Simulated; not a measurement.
**Molecular dynamics, with input and output: CH₇NSiTe (part 1 of 2)**

- system: CH₇NSiTe, SMILES N[SiH2]C[TeH]
- method: RKS revPBE-d3bjatm/def2-SVP

The geometry comes from this level: PBE0-D4/def2-TZVP. Figures and captions count atoms from 1; the log counts them from 0 in places.

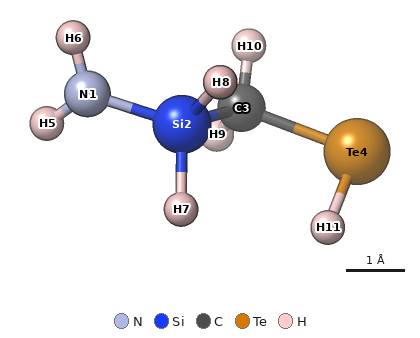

Fig. 1: The input geometry (ball-and-stick view, seen at an oblique angle; atoms are numbered from 1 in the order of the input).

### The input
```yaml
crystal:
  periodic: [false, false, false]
  atoms:
    - {symbol: N, position_ang: [-1.616159, 1.191147, -0.331034]}
    - {symbol: Si, position_ang: [-0.612936, -0.189902, -0.157530]}
    - {symbol: C, position_ang: [1.105640, 0.121145, 0.523195]}
    - {symbol: Te, position_ang: [2.207635, -1.720256, 0.630901]}
    - {symbol: H, position_ang: [-1.483859, 1.851794, -1.078150]}
    - {symbol: H, position_ang: [-2.079813, 1.609825, 0.457539]}
    - {symbol: H, position_ang: [-0.447331, -0.791574, -1.507400]}
    - {symbol: H, position_ang: [-1.293008, -1.129723, 0.768614]}
    - {symbol: H, position_ang: [1.677801, 0.838915, -0.064814]}
    - {symbol: H, position_ang: [1.050345, 0.479324, 1.553988]}
    - {symbol: H, position_ang: [1.557086, -2.317697, -0.774811]}
basis:
  gaussian: {orbitals: def2-SVP}
hamiltonian: {xc: {name: revPBE}, dispersion: d3bjatm}
md: {timestep: 0.5 fs, n_steps: 20, ensemble: nvt_langevin, temperature: 700, initial_velocities: maxwell_boltzmann, friction: 0.01, seed: 489}
```

Machine: 4 threads of Arm Neoverse V2, 23 GiB of memory available, shared host.

Launch command:
```bash
dft run in.yaml --threads 4 --pin off --events-out ev --progress --plain --max-ram 10444MiB
```

### The program's output
```
Functional definition: revPBE
  name "revPBE"
  cite "Zhang & Yang, Phys. Rev. Lett. 80, 890 (1998) doi:10.1103/PhysRevLett.80.890"
  cite "Perdew, Burke & Ernzerhof, Phys. Rev. Lett. 77, 3865 (1996) doi:10.1103/PhysRevLett.77.3865"
  parameter kappa = 1.245
  parameter beta = 0.06672455060314922
  exchange = pbe_x(kappa = kappa, mu = beta*pi^2/3)
  correlation = pbe_c(beta = beta)
1252 factors; their error is unknown
mean field evaluation 1: about -17793.5057 eV, gradient 7.6e1 eV
mean field evaluation 2: about -17712.4979 eV, gradient 1.5e2 eV
mean field evaluation 4: about -17806.1298 eV, gradient 1.2e1 eV
mean field evaluation 8: about -17806.5418 eV, gradient 1.5e-1 eV
mean field evaluation 16: about -17806.4867 eV, gradient 1.1e-3 eV
mean field -17806.48669695 eV, -654.3763164429 hartree, gradient 7.0e-5 eV, S^2 0.000000; 0 other end points of the search recorded, 0 dependent functions left out
the calculation of the forces begins
reference -17806.48674422 eV, -654.3763181798 hartree; 29, 29 occupied and 78, 78 virtual orbitals, 1252 factors
md step     0: t =     0.00 fs  T =   636.4 K  F+E_penalty+E_count = -17807.14210570 eV  E_kin = 0.904820 eV  (27 SCF iters)
these checks for a lower state are left out or cut short: starts, cluster_reference, orbital_swaps, neighbouring_geometries, increment
1252 factors; their error is unknown
mean field -17806.48207408 eV, -654.3761465553 hartree, gradient 2.5e-5 eV, S^2 0.000000; 0 other end points of the search recorded, 0 dependent functions left out
[... from here on the field's lines of each further geometry are left out, up to the last ...]
md step     1: t =     0.50 fs  T =   630.3 K  F+E_penalty+E_count = -17807.13659905 eV  E_kin = 0.896209 eV  (28 SCF iters)
md step     2: t =     1.00 fs  T =   617.7 K  F+E_penalty+E_count = -17807.09156740 eV  E_kin = 0.878334 eV  (29 SCF iters)
md step     3: t =     1.50 fs  T =   577.3 K  F+E_penalty+E_count = -17807.02245656 eV  E_kin = 0.820808 eV  (30 SCF iters)
md step     4: t =     2.00 fs  T =   521.0 K  F+E_penalty+E_count = -17806.94527893 eV  E_kin = 0.740820 eV  (30 SCF iters)
md step     5: t =     2.50 fs  T =   461.4 K  F+E_penalty+E_count = -17806.87171845 eV  E_kin = 0.656028 eV  (31 SCF iters)
md step     6: t =     3.00 fs  T =   404.1 K  F+E_penalty+E_count = -17806.81229433 eV  E_kin = 0.574604 eV  (31 SCF iters)
md step     7: t =     3.50 fs  T =   390.4 K  F+E_penalty+E_count = -17806.77366228 eV  E_kin = 0.555126 eV  (31 SCF iters)
md step     8: t =     4.00 fs  T =   363.0 K  F+E_penalty+E_count = -17806.75447078 eV  E_kin = 0.516085 eV  (31 SCF iters)
md step     9: t =     4.50 fs  T =   375.4 K  F+E_penalty+E_count = -17806.75666069 eV  E_kin = 0.533696 eV  (30 SCF iters)
md step    10: t =     5.00 fs  T =   370.3 K  F+E_penalty+E_count = -17806.77308086 eV  E_kin = 0.526569 eV  (30 SCF iters)
md step    11: t =     5.50 fs  T =   375.6 K  F+E_penalty+E_count = -17806.79176341 eV  E_kin = 0.534000 eV  (31 SCF iters)
md step    12: t =     6.00 fs  T =   403.3 K  F+E_penalty+E_count = -17806.80720155 eV  E_kin = 0.573382 eV  (31 SCF iters)
md step    13: t =     6.50 fs  T =   438.2 K  F+E_penalty+E_count = -17806.81383518 eV  E_kin = 0.623113 eV  (31 SCF iters)
md step    14: t =     7.00 fs  T =   436.5 K  F+E_penalty+E_count = -17806.81116445 eV  E_kin = 0.620607 eV  (30 SCF iters)
md step    15: t =     7.50 fs  T =   463.5 K  F+E_penalty+E_count = -17806.80935325 eV  E_kin = 0.659066 eV  (31 SCF iters)
md step    16: t =     8.00 fs  T =   463.2 K  F+E_penalty+E_count = -17806.81408687 eV  E_kin = 0.658653 eV  (30 SCF iters)
md step    17: t =     8.50 fs  T =   476.6 K  F+E_penalty+E_count = -17806.83402436 eV  E_kin = 0.677623 eV  (29 SCF iters)
md step    18: t =     9.00 fs  T =   515.8 K  F+E_penalty+E_count = -17806.86760289 eV  E_kin = 0.733413 eV  (31 SCF iters)
md step    19: t =     9.50 fs  T =   525.4 K  F+E_penalty+E_count = -17806.89979696 eV  E_kin = 0.747058 eV  (30 SCF iters)
the calculation of the forces begins
reference -17806.26364398 eV, -654.3681193971 hartree; 29, 29 occupied and 78, 78 virtual orbitals, 1252 factors
1252 factors; their error is unknown
mean field evaluation 192: about -17806.2635 eV, gradient 1.8e-1 eV
mean field -17806.26359618 eV, -654.3681176407 hartree, gradient 8.9e-6 eV, S^2 0.000000; 1 other end points of the search recorded, 0 dependent functions left out
the calculation of the forces begins
reference -17806.26364398 eV, -654.3681193971 hartree; 29, 29 occupied and 78, 78 virtual orbitals, 1252 factors
md step    20: t =    10.00 fs  T =   541.5 K  F+E_penalty+E_count = -17806.91335049 eV  E_kin = 0.769906 eV  (29 SCF iters)
```

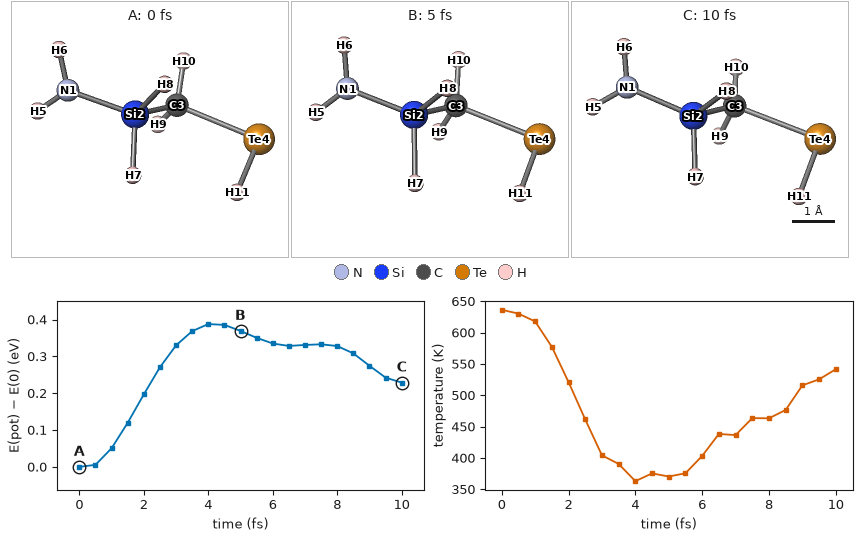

Fig. 2: Frames of the molecular dynamics (ball-and-stick, seen at a tilt) above the curves, on which the letters mark them. The trajectory kept here has 21 frames over 10 fs. The temperature starts at 636 K, ranges from 363 to 636 K and averages 455 K over the second half. The potential energy ends 0.229 eV above its first value. After an unweighted best fit of the last frame on the first, the root-mean-square displacement is 0.17 Å, and H10 has moved furthest (0.29 Å).

```
Total energy: -17806.91339828 eV, -654.3919974275 hartree
Atom 0 at    -1.662266     1.213278    -0.226401 Å, force     0.598137    -0.790006    -2.006885 eV/Å
Atom 1 at    -0.649056    -0.191379    -0.188155 Å, force    -0.288338    -0.600604     0.940001 eV/Å
Atom 2 at     1.058192     0.140944     0.506255 Å, force     0.604204    -0.849407    -1.513430 eV/Å
Atom 3 at     2.224286    -1.737865     0.632145 Å, force     0.037493    -0.198633     0.287084 eV/Å
Atom 4 at    -1.694634     1.896356    -0.983126 Å, force     0.032724     0.003213     0.091960 eV/Å
Atom 5 at    -2.030588     1.530278     0.622087 Å, force    -0.919723     0.877660     1.765990 eV/Å
Atom 6 at    -0.366647    -0.796960    -1.503308 Å, force    -0.100877     0.083885    -0.656070 eV/Å
Atom 7 at    -1.298384    -1.304940     0.636827 Å, force     0.040867     0.428520    -0.091871 eV/Å
Atom 8 at     1.641585     0.639599    -0.276793 Å, force     0.077410     0.451792    -0.382841 eV/Å
Atom 9 at     1.232112     0.735924     1.376064 Å, force    -0.063054     0.442276     1.460377 eV/Å
Atom 10 at     1.685392    -2.310410    -0.867031 Å, force    -0.018842     0.151304     0.105683 eV/Å
Dipole moment:    -0.168092     0.517523    -0.043556 e Å
```

### Trajectory as extended XYZ (Å, eV, eV/Å), 21 frames, from step=0 to step=20
```
11
Properties=species:S:1:pos:R:3:forces:R:3 step=0 time_fs=0.0 energy=-17807.14211 temperature=636.4
N    -1.6162    1.1911   -0.3310   -0.2965  -0.0901  -0.1332
Si   -0.6129   -0.1899   -0.1575    0.0377  -0.3257  -0.0033
C     1.1056    0.1211    0.5232   -0.1039  -0.0422  -0.1003
Te    2.2076   -1.7203    0.6309    0.5949  -0.4593   0.4393
H    -1.4839    1.8518   -1.0781    0.0918   0.4695  -0.5018
H    -2.0798    1.6098    0.4575   -0.3105   0.3021   0.5374
H    -0.4473   -0.7916   -1.5074    0.0488  -0.1358  -0.3086
H    -1.2930   -1.1297    0.7686   -0.1493  -0.2182   0.2125
H     1.6778    0.8389   -0.0648    0.2938   0.4235  -0.3135
H     1.0503    0.4793    1.5540   -0.0364   0.2047   0.5273
H     1.5571   -2.3177   -0.7748   -0.1705  -0.1286  -0.3558
11
Properties=species:S:1:pos:R:3:forces:R:3 step=1 time_fs=0.5 energy=-17807.13660 temperature=630.3
N    -1.6188    1.1942   -0.3234    0.1280  -0.0087  -1.1244
Si   -0.6150   -0.1882   -0.1585    0.1016  -0.5165  -0.3868
C     1.1028    0.1208    0.5228   -0.1079   0.1456   0.4898
Te    2.2084   -1.7208    0.6306    0.6415  -0.3984   0.6062
H    -1.4872    1.8542   -1.0922   -0.0543   0.0527   0.1153
H    -2.0742    1.5925    0.4663   -0.5798   0.6107   0.9077
H    -0.4354   -0.8023   -1.5308   -0.0219   0.0734   0.0955
H    -1.2898   -1.1394    0.7591   -0.1655  -0.2152   0.2176
H     1.6795    0.8240   -0.0763    0.3006   0.4767  -0.3243
H     1.0558    0.5028    1.5675   -0.0057  -0.0470  -0.1107
H     1.5666   -2.3176   -0.7690   -0.2366  -0.1734  -0.4860
11
Properties=species:S:1:pos:R:3:forces:R:3 step=2 time_fs=1.0 energy=-17807.09157 temperature=617.7
N    -1.6211    1.1971   -0.3162    0.4456   0.0817  -1.9158
Si   -0.6168   -0.1867   -0.1595    0.1424  -0.7147  -0.7102
C     1.1002    0.1205    0.5222   -0.0524   0.3916   0.9788
Te    2.2093   -1.7216    0.6302    0.6833  -0.3410   0.7671
H    -1.4918    1.8565   -1.1055   -0.1736  -0.2880   0.6526
H    -2.0699    1.5783    0.4767   -0.7679   0.8291   1.1584
H    -0.4236   -0.8136   -1.5551   -0.0922   0.2659   0.4649
H    -1.2875   -1.1513    0.7509   -0.1585  -0.1790   0.1931
H     1.6837    0.8107   -0.0880    0.2543   0.4715  -0.2866
H     1.0604    0.5281    1.5811    0.0170  -0.3056  -0.6964
H     1.5770   -2.3189   -0.7644   -0.2979  -0.2116  -0.6058
11
Properties=species:S:1:pos:R:3:forces:R:3 step=3 time_fs=1.5 energy=-17807.02246 temperature=577.3
N    -1.6232    1.1996   -0.3095    0.5935   0.2359  -2.4057
Si   -0.6185   -0.1851   -0.1605    0.1685  -0.9163  -0.9533
C     1.0980    0.1206    0.5215    0.0462   0.6563   1.3245
Te    2.2103   -1.7224    0.6297    0.7142  -0.2913   0.9061
H    -1.4987    1.8585   -1.1176   -0.2661  -0.5611   1.1140
H    -2.0667    1.5669    0.4911   -0.8193   0.9214   1.1847
H    -0.4126   -0.8247   -1.5785   -0.1555   0.4312   0.7758
H    -1.2860   -1.1649    0.7438   -0.1317  -0.1138   0.1450
H     1.6889    0.7995   -0.1004    0.1678   0.4217  -0.2079
H     1.0651    0.5536    1.5932    0.0304  -0.5452  -1.1805
H     1.5882   -2.3207   -0.7618   -0.3478  -0.2388  -0.7027
11
Properties=species:S:1:pos:R:3:forces:R:3 step=4 time_fs=2.0 energy=-17806.94528 temperature=521.0
N    -1.6250    1.2023   -0.3032    0.5879   0.4102  -2.5664
Si   -0.6200   -0.1836   -0.1616    0.1794  -1.0961  -1.1269
C     1.0960    0.1208    0.5209    0.1638   0.8977   1.5287
Te    2.2112   -1.7232    0.6293    0.7338  -0.2517   1.0181
H    -1.5070    1.8606   -1.1266   -0.3287  -0.7470   1.4645
H    -2.0648    1.5573    0.5093   -0.7459   0.9036   0.9946
H    -0.4026   -0.8349   -1.5998   -0.2098   0.5668   1.0233
H    -1.2851   -1.1786    0.7372   -0.0982  -0.0373   0.0893
H     1.6936    0.7889   -0.1142    0.0679   0.3565  -0.1087
H     1.0705    0.5783    1.6022    0.0350  -0.7465  -1.5419
H     1.5989   -2.3223   -0.7611   -0.3851  -0.2562  -0.7748
11
Properties=species:S:1:pos:R:3:forces:R:3 step=5 time_fs=2.5 energy=-17806.87172 temperature=461.4
N    -1.6265    1.2050   -0.2972    0.4985   0.5405  -2.4907
Si   -0.6215   -0.1822   -0.1627    0.1751  -1.2600  -1.2428
C     1.0939    0.1215    0.5200    0.3076   1.1036   1.6125
Te    2.2121   -1.7239    0.6289    0.7394  -0.2169   1.1010
H    -1.5150    1.8618   -1.1312   -0.3662  -0.8379   1.6844
H    -2.0633    1.5492    0.5290   -0.6155   0.8359   0.7005
H    -0.3941   -0.8442   -1.6182   -0.2541   0.6756   1.2129
H    -1.2839   -1.1930    0.7312   -0.0629   0.0481   0.0300
H     1.6974    0.7790   -0.1295   -0.0402   0.2822   0.0033
H     1.0771    0.6012    1.6068    0.0284  -0.9041  -1.7868
H     1.6073   -2.3231   -0.7614   -0.4102  -0.2670  -0.8243
11
Properties=species:S:1:pos:R:3:forces:R:3 step=6 time_fs=3.0 energy=-17806.81229 temperature=404.1
N    -1.6276    1.2074   -0.2918    0.3299   0.6422  -2.1936
Si   -0.6231   -0.1810   -0.1639    0.1663  -1.4142  -1.3104
C     1.0914    0.1225    0.5186    0.4672   1.2625   1.6063
Te    2.2130   -1.7247    0.6286    0.7251  -0.1897   1.1395
H    -1.5229    1.8611   -1.1322   -0.3867  -0.8461   1.7911
H    -2.0627    1.5421    0.5503   -0.4293   0.7233   0.2961
H    -0.3869   -0.8530   -1.6333   -0.2901   0.7623   1.3504
H    -1.2820   -1.2076    0.7256   -0.0299   0.1351  -0.0270
H     1.7001    0.7706   -0.1447   -0.1452   0.2060   0.1126
H     1.0847    0.6211    1.6069    0.0105  -1.0175  -1.9282
H     1.6139   -2.3246   -0.7629   -0.4179  -0.2641  -0.8369
```

Cost: the run behind this (11 atoms in its input) needed 21 s (wall time) on 4 threads of Arm Neoverse V2. The machine was shared with other jobs. The program was a development build.
